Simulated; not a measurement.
# Bands, cutoff and cost in G0W0 for LiBr (Fm-3m), part 2 of 2

How do accuracy and time trade against each other in G0W0 on LiBr (Fm-3m)?

G0W0 on PBE, plane waves, PAW; PAW set soft_1. Known limits of the many-body steps: not at the basis limit; no spin-orbit coupling; coarse k mesh.

So far. Step 4 (267 empty bands, screening to 200 eV): Against the run with 6×6×6 mesh, 124 empty bands, screening to 120 eV, PAW set soft_1 files, the gap moves by +0.13 eV. Step 5 (Changing the k mesh: 4×4×4 mesh, 124 empty bands …): Against the run with 6×6×6 mesh, 124 empty bands, screening to 120 eV, PAW set soft_1 files, the gap moves by −0.006 eV.

## 6. Changing the frequency model: 6×6×6 mesh, 124 empty bands, screening to 120 eV, plasmon pole, PAW set soft_1 files

A plasmon pole stands in for the full frequency dependence of the screening; this run shows what that costs in accuracy.

The input, input.yaml:

```yaml
crystal:
  lattice:
    - [0.0, 2.75065, 2.75065]
    - [2.75065, 0.0, 2.75065]
    - [2.75065, 2.75065, 0.0]
  atoms:
    - { symbol: Li, position: [0.0, 0.0, 0.0] }
    - { symbol: Br, position: [0.5, 0.5, 0.5] }
kpoints:
  mp_grid: { grid: [6, 6, 6] }
hamiltonian:
  xc: pbe
  pseudopotentials: { kind: paw, paw: { folder: soft_1 } }
scf:
  occupations: { method: fixed }
gw:
  n_empty_bands: 124
  ecut_chi: 120
  qp_bands: [v2, c2]
  qp_kpoints: band_edges
  screening: { model: godby_needs }
```

The run is started by

```console
dft run input.yaml --threads 24 --pin off --max-ram 82944MiB --backend cuda --events-out ev --progress --plain --runs-dir out --devices 1 --max-vram 78GiB
```

Numbers of over 12 decimals in the logs are rounded to 6 here.

What it wrote:

```text
GPUs: using 1 of 1 available (devices: 1).
[...]
GPU FFT provider: cuFFT
GPU libraries: cuBLAS 13.8.1, cuFFT 12.4.0, cuSOLVER 12.3.2
[...]
Crystal: 2 atoms, lattice volume = 41.623 Å³
Basis set: ecut = 420 eV, 869 PW (Γ)
Bands: 9, of which v1, the nominal top of the filled ones, is band 5 counted from 1 (4 counted from 0)
Symmetry: 48 space group operations
[...]
k-points: 16 of 216
[...]
1     7     11.6253    -4.7398    -3.8987    -9.4092  0.8290    12.3990    12.3960  root
[...]
14     4      0.2888   -18.0684     2.5260   -13.8781  0.8020    -1.4047    -1.3756  root
    14     5      1.2181   -19.0038     2.3240   -15.1248  0.8033    -0.3558    -0.3368  root
    14     6      9.7268    -4.6929    -3.7584    -9.2420  0.8351    10.5220    10.5176  root
    14     7      9.9356    -5.2927    -3.7401    -9.8403  0.8321    10.7477    10.7430  root
[key lines of the parts left out:]
SCF converged after 6 iterations
Free energy (F): -2990.973283 eV
Fermi energy:    2.048908 eV
```

It took 3.9 s on 1 × NVIDIA GB200 (shared by 2 runs) with 24 threads of Arm Neoverse V2, shared host; peak memory 1.2 GiB.

Numbers from this step:

- bands summed: 129
- plasmon-pole fit frequency: 18.20 eV
- RPA ε∞ on this mesh (eigenvalues): 3.164, 3.164, 3.164
- plane waves in the screening matrix: 137
- G0W0 gap on the mesh: 7.040 eV
- k of the valence top: 0, 0, 0
- k of the conduction bottom: 0, 0, 0
- starting gap on the mesh: 4.939 eV
- least direct G0W0 gap on the computed points: 7.040 eV

Against the run with 6×6×6 mesh, 124 empty bands, screening to 120 eV, PAW set soft_1 files, the gap moves by −0.03 eV.

## 7. Changing the files: 6×6×6 mesh, 124 empty bands, screening to 120 eV, hard PAW files

Other atomic data (hard PAW) test the pseudisation: the cutoff goes from 420 to 780 eV and the valence electrons from 10 to 20, which opens shells that were frozen.

This step: G0W0 on PBE, plane waves, PAW.

input.yaml, the sections that differ from step 6:

```yaml
hamiltonian:
  xc: pbe
  pseudopotentials: { kind: paw, source: dft }
gw:
  n_empty_bands: 124
  ecut_chi: 120
  qp_bands: [v2, c2]
  qp_kpoints: band_edges
  screening: { model: contour_deformation }
# crystal, kpoints, scf: as in step 6
```

What it wrote:

```text
GPUs: using 1 of 1 available (devices: 1).
[...]
Crystal: 2 atoms, lattice volume = 41.623 Å³
Basis set: ecut = 780 eV, 2085 PW (Γ)
Bands: 14, of which v1, the nominal top of the filled ones, is band 10 counted from 1 (9 counted from 0)
Symmetry: 48 space group operations
[...]
k-points: 16 of 216
[...]
1    12     13.2643    -4.7481    -3.9521    -9.4194  0.8214    13.9895    13.9835  root
[...]
14     9      1.9267   -18.0753     2.4947   -13.8820  0.7896     0.1883     0.2281  root
    14    10      2.8558   -19.0103     2.2670   -15.1287  0.7967     1.2102     1.2413  root
    14    11     11.3647    -4.6887    -3.8096    -9.2439  0.8302    12.1158    12.1103  root
    14    12     11.5726    -5.3022    -3.7793    -9.8520  0.8266    12.3491    12.3431  root
[key lines of the parts left out:]
SCF converged after 6 iterations
Free energy (F): -6344.760918 eV
Fermi energy:    3.686338 eV
```

The job ended after 4.6 s (1 × NVIDIA GB200 (shared by 2 runs) with 24 threads; peak memory 1.2 GiB; 16 s of CPU time).

This step gave:

```
bands summed                                 : 134
RPA ε∞ on this mesh (eigenvalues)            : 3.165, 3.165, 3.165
plane waves in the screening matrix          : 137
G0W0 gap on the mesh                         : 7.079 eV
k of the valence top                         : 0, 0, 0
k of the conduction bottom                   : 0, 0, 0
starting gap on the mesh                     : 4.936 eV
least direct G0W0 gap on the computed points : 7.079 eV
```

Against the run with 6×6×6 mesh, 124 empty bands, screening to 120 eV, PAW set soft_1 files, the gap moves by +0.010 eV.

## 8. The runs together

Times are wall times on 1 × NVIDIA GB200 (shared by 2 runs) with 24 threads of Arm Neoverse V2, shared host, good to a factor of about two.

| mesh | files | frequency | bands summed | cutoff (eV) | start (eV) | G0W0 (eV) | time | host memory (GiB) |
| --- | --- | --- | --- | --- | --- | --- | --- | --- |
| 6×6×6 | PAW set soft_1 | contour deformation | 48 | 60 | 4.939 | 6.814 | 3.1 s | 1.1 |
| 6×6×6 | PAW set soft_1 | contour deformation | 129 | 120 | 4.939 | 7.069 | 3.7 s | 1.1 |
| 6×6×6 | PAW set soft_1 | contour deformation | 272 | 200 | 4.939 | 7.200 | 7.9 s | 1.2 |
| 4×4×4 | PAW set soft_1 | contour deformation | 129 | 120 | 4.936 | 7.063 | 1.9 s | 1.1 |
| 6×6×6 | PAW set soft_1 | plasmon pole | 129 | 120 | 4.939 | 7.040 | 3.9 s | 1.2 |
| 6×6×6 | hard PAW | contour deformation | 134 | 120 | 4.936 | 7.079 | 4.6 s | 1.2 |

How the two edges are built up, in eV (the quasiparticle level is the starting level plus Σx plus Σc less Vxc):

| run | edge | start | Σx | Σc | Vxc | Z | QP |
| --- | --- | --- | --- | --- | --- | --- | --- |
| 48 bands | valence top | 2.05 | -19.86 | 2.47 | -16.26 | 0.81 | 0.92 |
| 48 bands | conduction bottom | 6.99 | -6.26 | -3.39 | -10.40 | 0.84 | 7.73 |
| 129 bands | valence top | 2.05 | -19.86 | 2.10 | -16.26 | 0.80 | 0.55 |
| 129 bands | conduction bottom | 6.99 | -6.26 | -3.50 | -10.40 | 0.84 | 7.62 |
| 272 bands | valence top | 2.05 | -19.86 | 1.91 | -16.26 | 0.80 | 0.36 |
| 272 bands | conduction bottom | 6.99 | -6.26 | -3.56 | -10.40 | 0.84 | 7.56 |

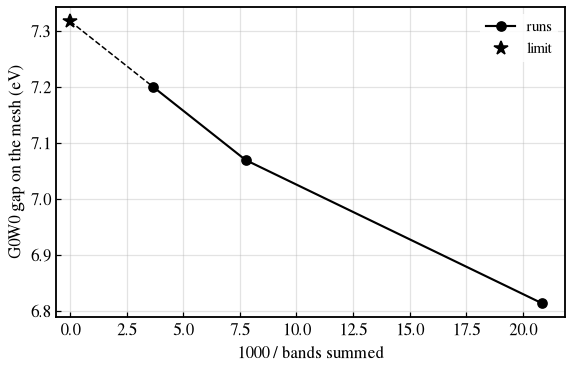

The gap against one over the number of bands; the dashed line carries the two highest rungs to the limit.

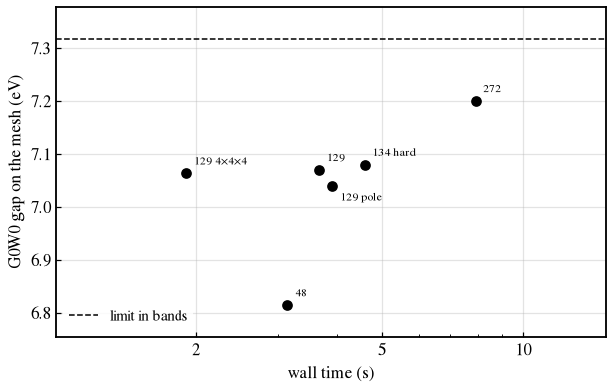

Result against wall time.

## 9. Summary of results

- 48 bands, 60 eV: 6.814 eV
- 129 bands, 120 eV: 7.069 eV
- 272 bands, 200 eV: 7.200 eV
- estimated limit in bands and cutoff: 7.32 eV
- mesh and start: 6×6×6, PBE

In words: A line in one over the bands through the two highest rungs gives 7.32 eV, +0.12 eV from the top rung; the pair below gives 7.22 eV, so the estimate is still climbing. The rungs stand 0.50 eV (48 bands), 0.25 eV (129 bands) and 0.12 eV (272 bands) from it. From 48 to 272 bands the gap moves by +0.39 eV while the time grows 2.5-fold. Σc changes by −0.56 eV at the valence top and −0.17 eV at the conduction bottom, so the valence edge carries most of the change. On the 4×4×4 mesh in place of 6×6×6 the gap differs by −0.01 eV, of which −0.003 eV is already in the start. The plasmon-pole model gives −0.03 eV against contour deformation, 1 % of the correction, and saved no time in this program. Hard PAW files move the gap by +0.01 eV at equal bands and cutoff, −0.003 eV of it in the start. The many-body steps are scalar-relativistic: spin-orbit coupling is not in them.

[Paths, hosts, dates, memory and timing lines, banners, echoed tables and standing remarks are left out of the program output.]

[Logs are printed without paths, hosts, clocks, repeated set-up lines and the standing remarks that a program may print on its own settings, such as how far it seeks lower states.]

[Runs of the session that timed out or met a known fault of the program may be left out.]

[Cells called generated may have been cut or substituted from an entry of the Crystallography Open Database or the Materials Project.]

[Hosts, paths, dates, database ids (printed as entryN), source tags and the programs' standing remarks are cut or masked in the printed files.]
